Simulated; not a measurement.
## How Te2Mo absorbs and reflects light

Aim: the dielectric function of Te2Mo, and the optical constants that follow from it.

Program: an electronic-structure code. Level of theory: DFT, PBE, plane-wave PAW, default files, scalar-relativistic, independent-particle optical response without local fields. Results are calculated unless marked as measured.

Experimental background.

For MoTe2, 2H (alpha) (exfoliated flakes 32 nm to 20 um thick, from chemical vapour transport crystal, 300 K), “Surface transport and band gap structure of exfoliated 2H-MoTe2 crystals” (2014, arxiv:1407.1219) gives, by optical transmission spectroscopy: band gap (indirect optical gap from extrapolated square root of absorption …) 0.88 ± 0.05 eV [Extrapolated absorption onset; value is gap plus or minus an unresolved phonon energy …].

For MoTe2, 2H (exfoliated thick multilayer flakes on Si), “Optical Constants of Several Multilayer Transition Metal Dichalcogenides Measured by Spectroscopic Ellipsometry in the 300–1700 nm Range: High Index, Anisotropy, and Hyperbolicity” (2022, pmc:9306003) gives, by spectroscopic ellipsometry: refractive index (in-plane n at 1550 nm) about 4.84.

### 1. Set-up

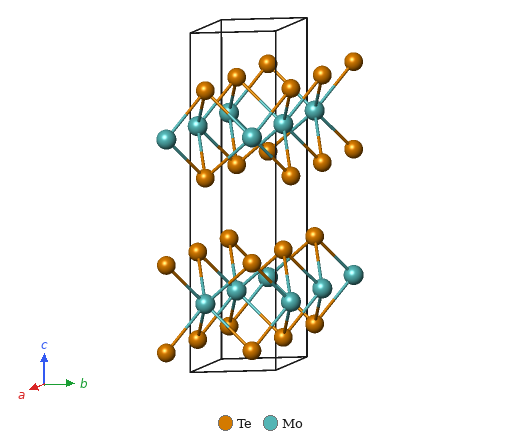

Start, viewed slightly off an axis; tellurium orange, molybdenum teal. 3×2×1 cells are drawn.

As a file:

```cif
data_structure
_symmetry_space_group_name_H-M 'P 1'
_symmetry_Int_Tables_number 1
_cell_length_a 3.5182
_cell_length_b 3.5182
_cell_length_c 13.9736
_cell_angle_alpha 90.000
_cell_angle_beta 90.000
_cell_angle_gamma 120.000
_cell_volume 149.79
loop_
_atom_site_label
_atom_site_type_symbol
_atom_site_fract_x
_atom_site_fract_y
_atom_site_fract_z
_atom_site_occupancy
Te1 Te 0.66667 0.33333 0.37900 1
Te2 Te 0.33333 0.66667 0.87900 1
Te3 Te 0.66667 0.33333 0.12100 1
Te4 Te 0.33333 0.66667 0.62100 1
Mo5 Mo 0.66667 0.33333 0.75000 1
Mo6 Mo 0.33333 0.66667 0.25000 1
```

### 2. Ground state and bands

First the ground state: is it a metal or has it a gap?

This step: DFT, PBE, plane-wave PAW, default files, scalar-relativistic, ground state.

Input file input.yaml:

```yaml
crystal:
  lattice:
    - [3.5182, 0.0, 0.0]
    - [-1.7591, 3.0468505756, 0.0]
    - [0.0, 0.0, 13.9736]
  atoms:
    - { symbol: Te, position: [0.6666666667, 0.3333333333, 0.379] }
    - { symbol: Te, position: [0.3333333333, 0.6666666667, 0.879] }
    - { symbol: Te, position: [0.6666666667, 0.3333333333, 0.121] }
    - { symbol: Te, position: [0.3333333333, 0.6666666667, 0.621] }
    - { symbol: Mo, position: [0.6666666667, 0.3333333333, 0.75] }
    - { symbol: Mo, position: [0.3333333333, 0.6666666667, 0.25] }
kpoints:
  mp_grid: { grid: [7, 7, 2] }
  band_path:
    path:
      - [[0.0, 0.0, 0.0], [0.5, 0.0, 0.0], [0.33333333, 0.33333333, 0.0], [0.0, 0.0, 0.0], [0.0, 0.0, 0.5], [0.5, 0.0, 0.5], [0.33333333, 0.33333333, 0.5], [0.0, 0.0, 0.5]]
      - [[0.5, 0.0, 0.5], [0.5, 0.0, 0.0]]
      - [[0.33333333, 0.33333333, 0.0], [0.33333333, 0.33333333, 0.5]]
    npoints: 7
scf:
  occupations: { method: fermi_dirac, width: 0.05 }
  n_extra_bands: 10
hamiltonian:
  xc: pbe
  pseudopotentials: { kind: paw }
output:
  forces: true
  stress: true
  populations: true
  write_bands: true
  write_density: true
  write_potential: true
  elf: true
  volumetric_format: npy
```

The run is started by

```bash
dft run input.yaml --threads 4 --pin off --max-ram 8192MiB --backend cpu --events-out ev --progress --plain --runs-dir out
```

Numbers of over 12 decimals in the logs are rounded to 6 here.

Output:

```text
scf.n_extra_bands = 10 over 46 filled bands (N_el = 92.0): the run solves 56 bands
Engine: dft, aarch64-unknown-linux-gnu
Pseudopotentials: kind: paw
Pseudopotential: Te, paw, valence charge 16, recommended cutoff 420 eV (normal), Te.paw
Pseudopotential: Mo, paw, valence charge 14, recommended cutoff 420 eV (normal), Mo.paw
Functional definition: PBE
  parameter kappa = 0.804
  parameter beta = 0.066725
  exchange = pbe_x(kappa = kappa, mu = beta*pi^2/3)
  correlation = pbe_c(beta = beta)
Crystal: 6 atoms, lattice volume = 149.789 Å³
Basis set: ecut = 420 eV, 2909 PW (Γ), exchange–correlation on 48×48×192 points (8 copies of the dense FFT grid, shifted against one another)
Bands: 56, of which v1, the nominal top of the filled ones, is band 46 counted from 1 (45 counted from 0)
Symmetry: 24 space group operations
Space group: P63/mmc (ITA 194), of the structure as read, at distance tolerance 5.3e-5 Å
k-points: 16 of 98
Non-local potential: Te, projectors of the file, l = 0: 2, l = 1: 2, l = 2: 2, l = 3: 2
Non-local potential: Mo, projectors of the file, l = 0: 3, l = 1: 2, l = 2: 2, l = 3: 1
PAW form: soft (Blöchl's): semilocal exchange-correlation on the pseudo side does not see the compensation charge
PAW one-centre angular grid: Te, 590 points (default); XC on 64 Gauss nodes
PAW one-centre angular grid: Mo, 590 points (default); XC on 64 Gauss nodes
Initial density: superposition of atomic densities (neutral atoms: chi_scale 0, normalization atom), corrected by the library's trained network
Initial wavefunctions: pseudopotential atomic-orbital guess
Functional: x = pbe(κ = 0.804, μ = 0.219515), c = pbe(β = 0.066725)
SCF iter   1: F=—  HF=-37833.381034 eV  |F-HF|=—  |Δ(HF+E_count)|=         —  Δρ=4.19e-3  dr2=9.04e-3  ethr=1.77e-3  ⟨swp⟩=7.8  Hψ=3541  notcnv=0
preconditioner: auto → Resta (q_TF=auto, 2.515 Å⁻¹)  ε∞=6.9  [insulator: Δε(μ)=0.848 eV  Ē_g=7.480 eV  σ=0.050 eV  W_gap=1.00  n_scr=52 (ndim 8)  ℏωp=18.2 eV  f_vac=0.021  D(μ)=0.00/eV (n_scr^D=0)  ε∞_Penn≈6.9]
SCF iter   2: F=—  HF=-37833.389243 eV  |F-HF|=—  |Δ(HF+E_count)|=   8.21e-3  Δρ=2.48e-3  dr2=3.12e-3  ethr=9.82e-6  ⟨swp⟩=2.0  Hψ=1354  notcnv=0  defer=8
SCF iter   3: F=—  HF=-37833.393160 eV  |F-HF|=—  |Δ(HF+E_count)|=   3.92e-3  Δρ=1.02e-3  dr2=2.24e-3  ethr=3.39e-6  ⟨swp⟩=2.0  Hψ=1094  notcnv=0  defer=8
SCF iter   4: F=—  HF=-37833.393503 eV  |F-HF|=—  |Δ(HF+E_count)|=   3.43e-4  Δρ=1.19e-4  dr2=1.82e-5  ethr=2.44e-6  ⟨swp⟩=2.0  Hψ=1079  notcnv=0  defer=8
SCF iter   5: F=—  HF=-37833.393581 eV  |F-HF|=—  |Δ(HF+E_count)|=   7.76e-5  Δρ=5.20e-5  dr2=4.54e-6  ethr=1.98e-8  ⟨swp⟩=3.0  Hψ=1627  notcnv=0  defer=8
SCF iter   6: F=—  HF=-37833.393590 eV  |F-HF|=—  |Δ(HF+E_count)|=   9.39e-6  Δρ=1.27e-5  dr2=3.12e-7  ethr=4.93e-9  ⟨swp⟩=2.0  Hψ=1149  notcnv=0  defer=8
SCF iter   7: F=-37833.393590 eV  HF=-37833.393590 eV  |F-HF|=1.15e-8  |Δ(HF+E_count)|=   3.86e-7  Δρ=4.49e-6  dr2=4.31e-8  ethr=1.09e-10  ⟨swp⟩=14.5  Hψ=6214  notcnv=0
SCF 1 converged in 7 iterations: F = -37833.393590 eV  dr2 = 4.31e-8
  greatest PAW one-centre occupation: 0.998 electrons in one spin orbital (limit 2), on the Mo atom at site 5 (counted from 0), in its partial waves of l = 0
NSCF: frozen V_eff on 66 k-points
SCF converged after 7 iterations
Free energy (F): -37833.393590 eV
Harris-Foulkes:  -37833.393590 eV  (|F-HF|=1.15e-8)
Internal energy: -37833.393569 eV  (E = F + TS)
E sigma→0 (E₀):  -37833.393580 eV
Entropy (-TS):   -0.000021 eV (-0.004 meV/atom)
Fermi energy:    12.849133 eV
--- Per-component energies (eV) ---
  E_band       = -1144.055771
  E_kinetic    = 1609.781809
  E_local      = -7394.326326  (includes V_loc(G=0)·N_el)
  E_nonlocal   = -952.601124
  E_hartree    = 4140.469306
  E_xc         = -866.131323
  E_vxc        = -877.435032  (∫ρ·V_xc dr)
  E_paw        = -25053.963695  (= ΣΔE_a)
  E_vpaw       = -1810.416779  (= ΣTr[D̂ρ^β])
  E_aug_tail   = -0.000600  (compensation charges beyond the density's cutoff)
  E_ewald      = -9316.621616
  E_smearing   = -0.000021  (= −TS)
  E_closure    = -0.000000  (closes the sum)
  Σ components = -37833.393590   (vs F -37833.393590, Δ=0.00e0)
--- Forces (eV/Å), atoms counted from 1 ---
  atom   1  Te    -0.00000000    -0.00000000     0.17495027
  atom   2  Te    -0.00000000     0.00000000     0.17495027
  atom   3  Te    -0.00000000    -0.00000000    -0.17495027
  atom   4  Te     0.00000000     0.00000000    -0.17495027
  atom   5  Mo     0.00000000    -0.00000000     0.00000000
  atom   6  Mo    -0.00000000     0.00000000     0.00000000
  max |Σ_I F_I| component: 2.78e-17 eV/Å
--- Stress (GPa, compression-positive) ---
        2.716296      -0.000000       0.000000
       -0.000000       2.716296       0.000000
        0.000000       0.000000       3.373552
  P = ⅓ Tr σ = 2.9354 GPa (29.354 kbar)
--- Band table (eV; the first three rows and the last of 16) ---
  k-point 0: bands = [... 42 lower, 11.4634, 11.4634, 12.1537, 12.4778, 15.3793, 15.3793, 15.5121, 15.5121, ... 6 higher]
  k-point 1: bands = [... 42 lower, 11.4458, 11.4458, 12.3964, 12.3964, 15.4169, 15.4169, 15.4169, 15.4169, ... 6 higher]
  k-point 2: bands = [... 42 lower, 11.3334, 11.4846, 12.1565, 12.3033, 14.5369, 14.6825, 14.7366, 14.7977, ... 6 higher]
  k-point 15: bands = [... 42 lower, 10.5890, 10.5890, 12.1301, 12.1301, 13.6137, 13.6137, 14.1572, 14.1572, ... 6 higher]
--- Löwdin populations: 6 sites ---
  site symbol       q [e]
     0     Te     15.8710
     1     Te     15.8710
     2     Te     15.8710
     3     Te     15.8710
     4     Mo     14.0617
     5     Mo     14.0617
  spilling = 0.004270 (of n_electrons = 92.000000)
```

The job ended after 6.8 s (4 threads of Arm Neoverse V1, shared host; peak memory 0.66 GiB).

This step gave:

| Quantity | Value |
| --- | --- |
| free energy | -37833.3936 eV |
| Fermi energy | 12.85 eV |
| gap by band count | 0.8406 eV |
| electrons | 92 |
| symmetry operations | 24 |
| pressure | 2.935 GPa |
| volume | 149.8 Å³ |
| gap on the path | 0.7124 eV |
| least direct gap on the path | 1.041 eV |

There is a gap, 0.71 eV on the path, so no carriers' term is needed. The cell is left with a pressure of 2.9 GPa and forces up to 0.17 eV/Å, as it stands unrelaxed at this level.

Electronic bands along the path, in eV, zero at the Fermi level; v1 is the highest filled band, c1 the lowest empty one:

```tsv
point	v4	v3	v2	v1	c1	c2	c3	c4
Γ	-1.39	-1.39	-0.69	-0.37	2.53	2.53	2.66	2.66
M	-1.38	-1.33	-0.97	-0.69	0.89	0.95	1.08	1.42
K	-2.21	-2.21	-0.68	-0.44	0.60	0.60	0.79	1.80
Γ	-1.39	-1.39	-0.69	-0.37	2.53	2.53	2.66	2.66
A	-1.40	-1.40	-0.45	-0.45	2.57	2.57	2.57	2.57
L	-1.34	-1.34	-0.83	-0.83	0.92	0.92	1.27	1.27
H	-2.37	-2.37	-0.58	-0.58	0.61	0.61	1.25	1.25
A	-1.40	-1.40	-0.45	-0.45	2.57	2.57	2.57	2.57
jump to L	-1.34	-1.34	-0.83	-0.83	0.92	0.92	1.27	1.27
M	-1.38	-1.33	-0.97	-0.69	0.89	0.95	1.08	1.42
jump to K	-2.21	-2.21	-0.68	-0.44	0.60	0.60	0.79	1.80
H	-2.37	-2.37	-0.58	-0.58	0.61	0.61	1.25	1.25
```

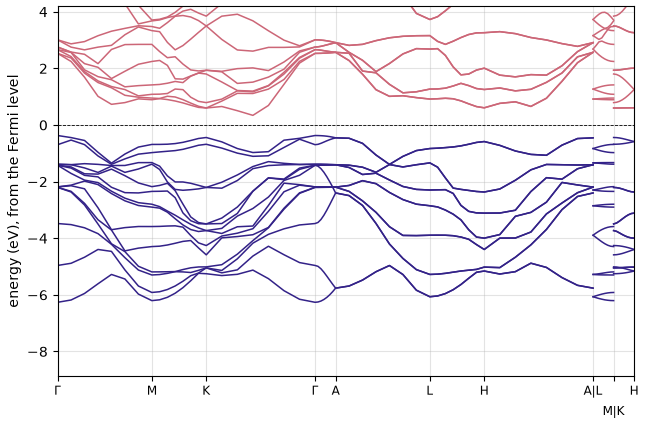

Electronic bands along the path; lines of filled and empty bands in two colours.

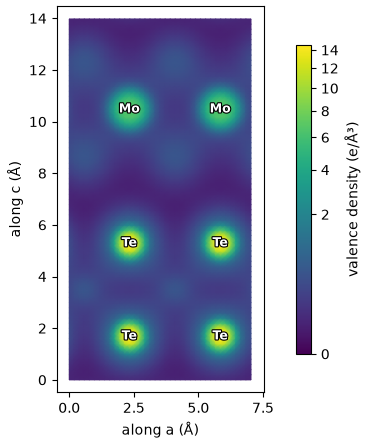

Valence density in the ac plane at fractional y = 0.333, with atoms of Te and Mo within 0.2 Å of it. It is the smooth field of the valence electrons, not physical close to the nuclei. The colour scale is stretched toward low values.

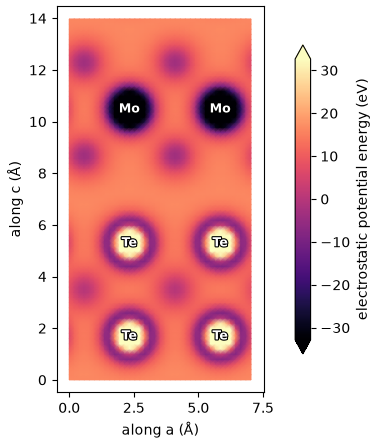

Electrostatic potential energy in the ac plane at fractional y = 0.333, with atoms of Te and Mo within 0.2 Å of it. With pseudopotentials it is smooth inside the atoms' cores, unlike the true potential.

### 3. Spectrum

With the density converged, the vertical transitions are summed over the zone.

This step: DFT, PBE, plane-wave PAW, default files, scalar-relativistic, independent-particle optical response without local fields.

input.yaml, the sections that differ from step 2:

```yaml
kpoints:
  mp_grid: { grid: [7, 7, 2] }
scf:
  occupations: { method: fixed }
output:
  optics:
    e_range: [0, 20]
    de: 0.05
    sigma: 0.1
    nscf_kmesh: { grid: [9, 9, 2] }
    bands: { spectra_wanted_up_to: 20 }
# crystal, hamiltonian: as in step 2
```

Output:

```text
[...]
Crystal: 6 atoms, lattice volume = 149.789 Å³
Basis set: ecut = 420 eV, 2909 PW (Γ)
Bands: 56, of which v1, the nominal top of the filled ones, is band 46 counted from 1 (45 counted from 0)
Symmetry: 24 space group operations
[...]
k-points: 16 of 98
[...]
SCF iter   1: F=—  HF=-37833.381092 eV  |F-HF|=—  |Δ(HF+E_count)|=         —  Δρ=4.19e-3  dr2=8.97e-3  ethr=1.77e-3  ⟨swp⟩=5.1  Hψ=2809  notcnv=0  defer=107
[...]
SCF iter  10: F=-37833.393575 eV  HF=-37833.393575 eV  |F-HF|=0.00e0  |Δ(HF+E_count)|=    0.00e0  Δρ=7.04e-8  dr2=9.14e-12  ethr=1.00e-12  ⟨swp⟩=10.5  Hψ=3815  notcnv=0
SCF 1 converged in 10 iterations: F = -37833.393575 eV  dr2 = 9.14e-12
[...]
NSCF: frozen V_eff on 24 k-points
[...]
WARN: output.optics: on 18 of the rows wanted, those up to 20.000 eV, the energy-loss function is not bounded in the bands left out, and is left empty along some axis. In full: what the bands over the 125 summed would add to eps1, eps2 and the energy-loss function is held between a lower and an upper bound (14 Lanczos steps). eps1, eps2 and their loss function (loss_summed_bands) are given on every row as the summed  [...]
SCF converged after 10 iterations
Free energy (F): -37833.393575 eV
[...]
Internal energy: -37833.393575 eV  (E = F + TS)
E sigma→0 (E₀):  -37833.393575 eV
Fermi energy:    12.477793 eV
[...]
--- Band table (eV; the first three rows and the last of 16) ---
  k-point 0: bands = [... 42 lower, 11.4634, 11.4634, 12.1536, 12.4778, 15.3792, 15.3792, 15.5121, 15.5121, ... 6 higher]
  k-point 1: bands = [... 42 lower, 11.4458, 11.4458, 12.3964, 12.3964, 15.4169, 15.4169, 15.4169, 15.4169, ... 6 higher]
  k-point 2: bands = [... 42 lower, 11.3334, 11.4845, 12.1565, 12.3032, 14.5369, 14.6824, 14.7366, 14.7977, ... 6 higher]
  k-point 15: bands = [... 42 lower, 10.5890, 10.5890, 12.1301, 12.1301, 13.6137, 13.6137, 14.1571, 14.1571, ... 6 higher]
```

It took 3.3 min on 4 threads; peak memory 2 GiB; 13 min of CPU time.

Numbers from this step:

| Quantity | Value |
| --- | --- |
| electronic dielectric constant ε∞, mean over x, y and z (by symmetry where fewer were run) | 18.73 |
| absorption onset, first axis (α over 10⁴ cm⁻¹, or the direct gap if that lies higher) | 1.041 eV |
| main peak of Im epsilon, first axis | 2.563 eV |
| photocurrent from vertical transitions in a film 500 nm thick on a perfect mirror (two passes), AM1.5G, no front reflection, all carriers collected | 45.81 mA/cm² |
| least direct gap on the mesh | 1.041 eV |
| bands summed | 125 |
| spectra valid up to | 28.20 eV |
| program's estimate of the k-sum error in Im epsilon | 0.07 % |
| electrons in the f-sum | 66.54 |

The Im ε has structure finer than the step of the table below, so its rows give means over 1 eV, whole bins alone (the curve runs from 0 to 19.1 eV). Peaks (eV: height): E ∥ x or y 1.8: 24.3, 2.5: 25.6, 3.3: 22.6, 8.5: 7.27; E ∥ z 2.0: 12.4, 4.0: 28.3, 4.7: 18.8, 6.3: 12.0.

The Im ε by photon energy; means over each step:

```tsv
photon energy (eV)	E ∥ x or y	E ∥ z
1	4.48	0.374
2	19.8	8.47
3	21.8	10.4
4	17.1	19.8
5	11.1	11.8
6	3.86	9.37
7	3.03	8.79
8	6.13	6.46
9	5.67	6.12
10	3.21	2.73
11	2.31	1.95
12	1.94	2.18
13	1.46	1.38
14	1.06	0.785
15	0.821	0.621
16	0.564	0.484
17	0.437	0.433
18	0.356	0.322
```

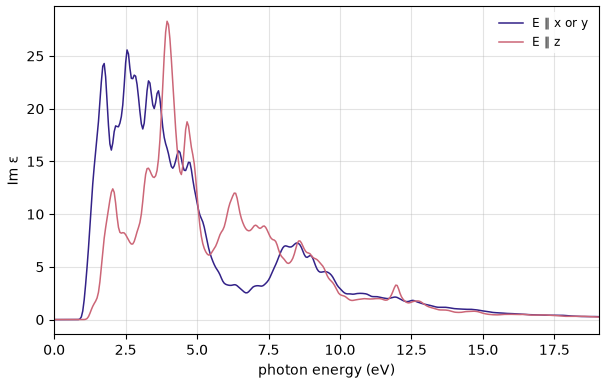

Im ε, plotted against photon energy.

Table of Re ε by photon energy:

```tsv
photon energy (eV)	E ∥ x or y	E ∥ z
0	21.0	14.2
1	28.5	16.0
2	16.8	17.2
3	4.98	17.2
4	-2.22	5.70
5	-6.94	-6.04
6	-3.41	3.17
7	0.319	-0.899
8	1.49	-2.81
9	-2.46	-3.54
10	-2.92	-3.74
11	-1.81	-1.86
12	-1.51	-1.99
13	-1.38	-1.97
14	-1.01	-1.27
15	-0.845	-0.986
16	-0.546	-0.521
17	-0.311	-0.322
18	-0.170	-0.182
19	0.0199	-0.0480
```

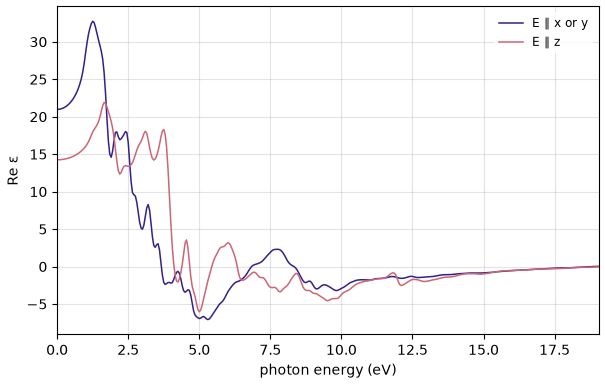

Re ε against photon energy.

[end of part 1 of 2]

[Logs are printed without paths, hosts, clocks, repeated set-up lines and the standing remarks that a program may print on its own settings, such as how far it seeks lower states.]

[Hosts, paths, dates, database ids (printed as entryN), source tags and the programs' standing remarks are cut or masked in the printed files.]
